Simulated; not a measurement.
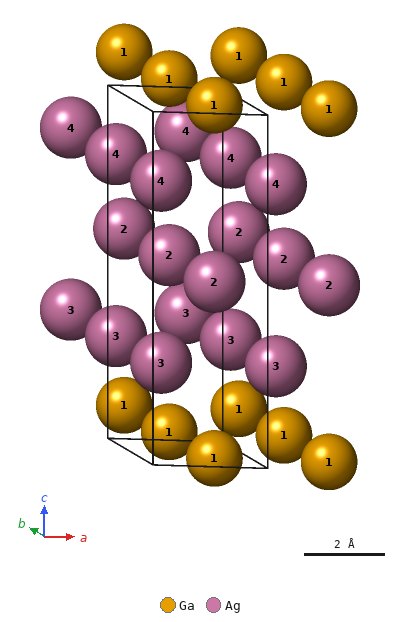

The input geometry (spheres-only view of the cell of the calculation, repeated 2 × 3 × 1, seen slightly off an axis; atoms are numbered from 1 in the order of the input).

## Single-point calculation, with input and output: GaAg₃

The run: single-point calculation of GaAg₃ (P-6m2, 4 atoms in the cell). Method and program: DFT, r2SCAN, plane waves, PAW, Ueff = 4 eV on Ag d, no spin polarisation.

The structure derives from a Materials Project entry. Figures and captions count atoms from 1; the log counts them from 0 in places.

### Input
```yaml
crystal:
  lattice:
    - [2.9194529726, 0.0, 0.0]
    - [-1.4597264863, 2.5283204394, 0.0]
    - [0.0, 0.0, 9.2197995508]
  atoms:
    - { symbol: Ga, position: [0.6666666667, 0.3333333333, 0.0] }
    - { symbol: Ag, position: [0.6666666667, 0.3333333333, 0.5] }
    - { symbol: Ag, position: [0.3333333333, 0.6666666667, 0.2424044349] }
    - { symbol: Ag, position: [0.3333333333, 0.6666666667, 0.7575955651] }
basis:
  ecutwfc: "350 eV"
kpoints:
  mp_grid: { grid: [18, 18, 6] }
hamiltonian:
  xc: r2scan
  hubbard: { sites: [{ species: Ag, l: d, u_eff: 4.0 }], double_counting: amf }
scf:
  occupations: { method: gaussian, width: 0.1 }
output:
  forces: true
  eigenvalues: true
  stress: true
```

Run on 1 thread of Arm Neoverse V1, 24 GiB of memory available, shared host.

Command:
```bash
dft run input.yaml --threads 1 --pin off --max-ram 2560MiB --backend cpu --events-out ev --progress --plain --runs-dir out
```

### Output
```
Warning: basis.ecutwfc = 350 eV is below the records' recommended 500 eV, and the density's cutoff is lower with it unless basis.ecutrho_ratio is high enough to keep the records' density cutoff: compare with a run at a higher cutoff
Ga: projections on atomic orbitals take those of the free atom [Ar] 3d10 4s2 4p1, of charge +0.00 (hamiltonian.pseudopotentials.projection_atoms); the dataset's partial waves leave at most 1.1e-6 of an orbital's norm unspanned inside its sphere
Ag: projections on atomic orbitals take those of the free atom [Ar 3d10] 4s2 4p6 4d10 5s1, of charge +0.00 (hamiltonian.pseudopotentials.projection_atoms); the dataset's partial waves leave at most 1.2e-5 of an orbital's norm unspanned inside its sphere
Engine: dft, aarch64-unknown-linux-gnu
Pseudopotentials: kind: paw
Pseudopotential: Ga, paw, valence charge 13, recommended cutoff 500 eV (meta_gga), Ga.paw
Pseudopotential: Ag, paw, valence charge 19, recommended cutoff 500 eV (meta_gga), Ag.paw
Functional definition: r2SCAN
  parameter k0 = 0.174
  parameter k1 = 0.065
  parameter a1 = 4.9479
  exchange = r2scan_x(k0 = k0, k1 = k1, a1 = a1)
  correlation = r2scan_c
Crystal: 4 atoms, lattice volume = 68.054 Å³
Basis set: ecut = 350 eV, 1031 PW (Γ), exchange–correlation on 72×72×240 points (64 copies of the dense FFT grid, shifted against one another)
Bands: 42, of which v1, the nominal top of the filled ones, is band 35 counted from 1 (34 counted from 0)
Symmetry: 12 space group operations
Space group: P-6m2 (ITA 187), of the structure as read, at distance tolerance 4.1e-5 Å
k-points: 148 of 1944 (time reversal used)
Non-local potential: Ga, projectors of the file, l = 0: 2, l = 1: 2, l = 2: 3, l = 3: 1
Non-local potential: Ag, projectors of the file, l = 0: 3, l = 1: 2, l = 2: 2, l = 3: 1
PAW form: soft (Blöchl's): semilocal exchange-correlation on the pseudo side does not see the compensation charge
PAW frozen core: Ga, regenerated for the run's functional (the file was generated under x = pbe(κ = 0.804, μ = 0.2195149727645171), c = pbe(β = 0.06672455060314922))
PAW frozen core: Ag, regenerated for the run's functional (the file was generated under x = pbe(κ = 0.804, μ = 0.2195149727645171), c = pbe(β = 0.06672455060314922))
PAW one-centre angular grid: Ga, 590 points (default); XC on 160 Gauss nodes
PAW one-centre angular grid: Ag, 590 points (default); XC on 160 Gauss nodes
Initial density: superposition of atomic densities (chi_scale 0.1, normalization cell, long waves of neutral atoms under a Hubbard term (reshape's long-wave potential 0.27 eV rms, cloud 2.67 Å wide))
Initial wavefunctions: pseudopotential atomic-orbital guess
Functional: x = r2scan, c = r2scan; τ floored in thin density (d = 2e-4 eV/Å³)
SCF iter   1: F=—  HF=-26603.094727 eV  |F-HF|=—  |Δ(HF+E_count)|=         —  Δρ=6.82e-2  dr2=6.59e0  dr2_τ=8.89e-2  ethr=3.10e-3  ⟨swp⟩=4.6  Hψ=19690  notcnv=0  defer=49
preconditioner: auto → Kerker (q_TF=auto, 2.741 Å⁻¹)  [metal: Δε(μ)=0.002 eV  Ē_g=12.657 eV  σ=0.100 eV  W_gap=0.01  n_scr=26 (ndim 8)  ℏωp=30.5 eV  f_vac=0.000  D(μ)=1.08/eV (n_scr^D=4)]
SCF iter   2: F=—  HF=-26602.071006 eV  |F-HF|=—  |Δ(HF+E_count)|=    1.02e0  Δρ=2.23e-2  dr2=1.35e0  dr2_τ=2.89e-2  ethr=3.10e-3  ⟨swp⟩=2.0  Hψ=10447  notcnv=0  defer=262
SCF iter   3: F=—  HF=-26602.046805 eV  |F-HF|=—  |Δ(HF+E_count)|=   2.42e-2  Δρ=1.16e-2  dr2=4.12e-1  dr2_τ=3.25e-3  ethr=1.93e-3  ⟨swp⟩=2.0  Hψ=7795  notcnv=0  defer=259
SCF iter   4: F=—  HF=-26602.040280 eV  |F-HF|=—  |Δ(HF+E_count)|=   6.52e-3  Δρ=4.20e-3  dr2=3.51e-2  dr2_τ=5.28e-4  ethr=5.88e-4  ⟨swp⟩=2.1  Hψ=10034  notcnv=0  defer=254
SCF iter   5: F=—  HF=-26602.032531 eV  |F-HF|=—  |Δ(HF+E_count)|=   7.75e-3  Δρ=2.20e-3  dr2=1.26e-2  dr2_τ=1.25e-4  ethr=5.01e-5  ⟨swp⟩=2.0  Hψ=7770  notcnv=0  defer=252
SCF iter   6: F=—  HF=-26602.032611 eV  |F-HF|=—  |Δ(HF+E_count)|=   7.96e-5  Δρ=1.38e-3  dr2=1.67e-3  dr2_τ=6.41e-5  ethr=1.80e-5  ⟨swp⟩=2.0  Hψ=8592  notcnv=0  defer=252
SCF iter   7: F=—  HF=-26602.032654 eV  |F-HF|=—  |Δ(HF+E_count)|=   4.25e-5  Δρ=3.32e-4  dr2=2.49e-4  dr2_τ=5.23e-6  ethr=2.38e-6  ⟨swp⟩=2.0  Hψ=8607  notcnv=0  defer=252
SCF iter   8: F=—  HF=-26602.032673 eV  |F-HF|=—  |Δ(HF+E_count)|=   1.91e-5  Δρ=2.04e-4  dr2=3.47e-5  dr2_τ=1.17e-6  ethr=3.55e-7  ⟨swp⟩=2.0  Hψ=8460  notcnv=0  defer=252
SCF iter   9: F=—  HF=-26602.032691 eV  |F-HF|=—  |Δ(HF+E_count)|=   1.80e-5  Δρ=4.82e-5  dr2=3.52e-6  dr2_τ=5.40e-8  ethr=4.96e-8  ⟨swp⟩=2.0  Hψ=9870  notcnv=0  defer=252
SCF iter  10: F=—  HF=-26602.032692 eV  |F-HF|=—  |Δ(HF+E_count)|=   1.09e-6  Δρ=1.97e-5  dr2=2.89e-7  dr2_τ=9.69e-9  ethr=5.02e-9  ⟨swp⟩=2.0  Hψ=8643  notcnv=0  defer=252
SCF iter  11: F=-26602.032692 eV  HF=-26602.032692 eV  |F-HF|=2.34e-9  |Δ(HF+E_count)|=   2.29e-7  Δρ=5.84e-6  dr2=2.64e-8  dr2_τ=9.88e-10  ethr=1.43e-10  ⟨swp⟩=9.7  Hψ=25407  notcnv=0
SCF 1 converged in 11 iterations: F = -26602.032692 eV  dr2 = 2.64e-8
  greatest PAW one-centre occupation: 1.000 electrons in one spin orbital (limit 2), on the Ag atom at site 1 (counted from 0), in its partial waves of l = 1
```

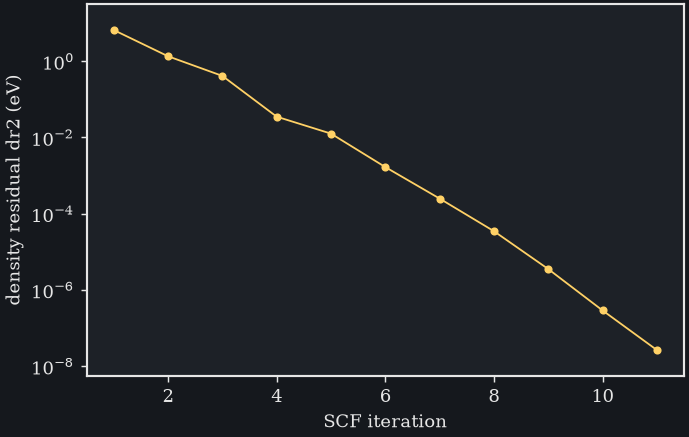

Convergence of the self-consistent field: density residual dr2 against the SCF iteration. The residual falls at every step.

```
SCF converged after 11 iterations
Free energy (F): -26602.032692 eV
Harris-Foulkes:  -26602.032692 eV  (|F-HF|=2.34e-9)
Internal energy: -26602.027708 eV  (E = F + TS)
E sigma→0 (E₀):  -26602.030200 eV
Entropy (-TS):   -0.004984 eV (-1.246 meV/atom)
Fermi energy:    15.992112 eV
--- Per-component energies (eV) ---
  E_band       = -819.299052
  E_kinetic    = 1698.228011
  E_local      = -8617.181802  (includes V_loc(G=0)·N_el)
  E_nonlocal   = 668.740837
  E_hartree    = 3960.993439
  E_xc         = -598.047588
  E_vxc        = -849.226577  (∫ρ·V_xc dr)
  E_hubbard    = -0.000647  (on-site DFT+U / exact-exchange correction)
  E_vhub       = -0.001294  (the Hubbard potential's part of the band-sum identity)
  E_paw        = -13768.366453  (= ΣΔE_a)
  E_vpaw       = -1702.116438  (= ΣTr[D̂ρ^β])
  E_aug_tail   = 0.003403  (compensation charges beyond the density's cutoff)
  E_vtau       = 60.257852  (kinetic-family band-sum trace: ∫τ·v_τ [+ j·A + Jᵃ·Aᵃ] dr)
  E_ewald      = -9944.215905
  E_core_change = -2.181002  (= ΣΔE_core)
  E_smearing   = -0.004984  (= −TS)
  E_closure    = 0.000000  (closes the sum)
  Σ components = -26602.032692   (vs F -26602.032692, Δ=0.00e0)
DFT+U double counting: amf (around mean field; hamiltonian.hubbard.double_counting)
--- Forces (eV/Å), atoms counted from 1 ---
  atom   1  Ga    -0.00000000     0.00000000     0.00000000
  atom   2  Ag     0.00000000     0.00000000     0.00000000
  atom   3  Ag     0.00000000    -0.00000000    -0.00455541
  atom   4  Ag     0.00000000     0.00000000     0.00455541
  max |Σ_I F_I| component: 3.24e-17 eV/Å
--- Stress (GPa, compression-positive) ---
        0.016618      -0.000000      -0.000000
        0.000000       0.016618      -0.000000
       -0.000000      -0.000000       0.028034
  P = ⅓ Tr σ = 0.0204 GPa (0.204 kbar)
--- Band table (eV; the first three rows and the last of 148) ---
  k-point 0: bands = ["-79.0559", "-79.0555", "-78.6890", "-41.7044", "-41.6973", "-41.5996", "-41.5996", "-41.5994", "-41.5994", "-41.3027", "-41.2526", "-41.2526", "0.1891", "0.2357", "0.2357", "0.4021", "0.4021", "5.0956", "8.8498", "9.0164", "9.2884", "10.4698", "10.6300", "10.6300", "10.6724", "10.6724", "10.7730", "10.9203", "10.9203", "11.4475", "11.4475", "11.7605", "11.7605", "12.2414", "12.2414", "14.5277", "17.9721", "26.0074", "26.5919", "28.0347", "28.0347", "31.2094"]
  k-point 1: bands = ["-79.0558", "-79.0556", "-78.6891", "-41.7044", "-41.6972", "-41.5996", "-41.5996", "-41.5994", "-41.5994", "-41.3027", "-41.2526", "-41.2526", "0.1891", "0.2356", "0.2356", "0.4020", "0.4020", "5.1030", "8.5834", "9.2027", "9.3145", "10.5243", "10.6269", "10.6269", "10.6762", "10.6762", "10.9203", "10.9203", "10.9250", "11.4432", "11.4432", "11.7640", "11.7640", "12.2407", "12.2407", "14.0956", "18.5055", "24.5523", "28.0330", "28.0330", "28.0462", "31.1921"]
  k-point 2: bands = ["-79.0557", "-79.0555", "-78.6890", "-41.7045", "-41.6971", "-41.5996", "-41.5996", "-41.5994", "-41.5994", "-41.3027", "-41.2526", "-41.2526", "0.1892", "0.2356", "0.2356", "0.4021", "0.4021", "5.1181", "8.3294", "9.2524", "9.4065", "10.5634", "10.6224", "10.6224", "10.6827", "10.6827", "10.9206", "10.9206", "11.4349", "11.4349", "11.4502", "11.7717", "11.7717", "12.2397", "12.2397", "13.2255", "19.6687", "22.9125", "28.0310", "28.0310", "29.6517", "31.1536"]
  k-point 147: bands = ["-79.0442", "-79.0441", "-78.6776", "-41.6842", "-41.6826", "-41.6817", "-41.6802", "-41.6802", "-41.6795", "-41.3322", "-41.3307", "-41.2926", "0.2751", "0.2755", "0.3060", "0.3203", "0.3780", "9.7306", "9.7628", "9.9327", "10.0885", "10.3618", "10.3667", "10.4405", "10.5625", "10.6686", "10.7006", "11.4663", "11.5708", "11.7539", "11.8592", "12.3267", "14.5217", "15.0323", "15.6530", "18.3251", "19.1584", "19.3292", "21.5181", "21.5873", "21.7950", "22.4448"]
Occupation matrices written to [file]
```

### Results in brief

| quantity | value |
| --- | --- |
| outcome | converged |
| space group (tolerance 0.01 Å) | P-6m2 (187) |
| electrons treated | 70 |
| free energy | −26602.0327 eV |
| Fermi energy | 15.992 eV |
| gap on the k-point mesh | none (metallic) |
| pressure | 0.02 GPa |
| largest force (length of the vector) | 0.005 eV/Å |
| wall time | 63 s |
| peak memory | 0.71 GiB |

Settings chosen away from the usual ones: basis.ecutwfc set to 350 eV (from 500); hamiltonian.hubbard set to {"sites": [{"species": "Ag", "l": "d", "u_eff": 4.0}], "double_counting": "amf"}. These settings are looser than, or depart from, a standard set-up, so the numbers are not reference values for this system. The program warns: the cutoff is below the recommended one.
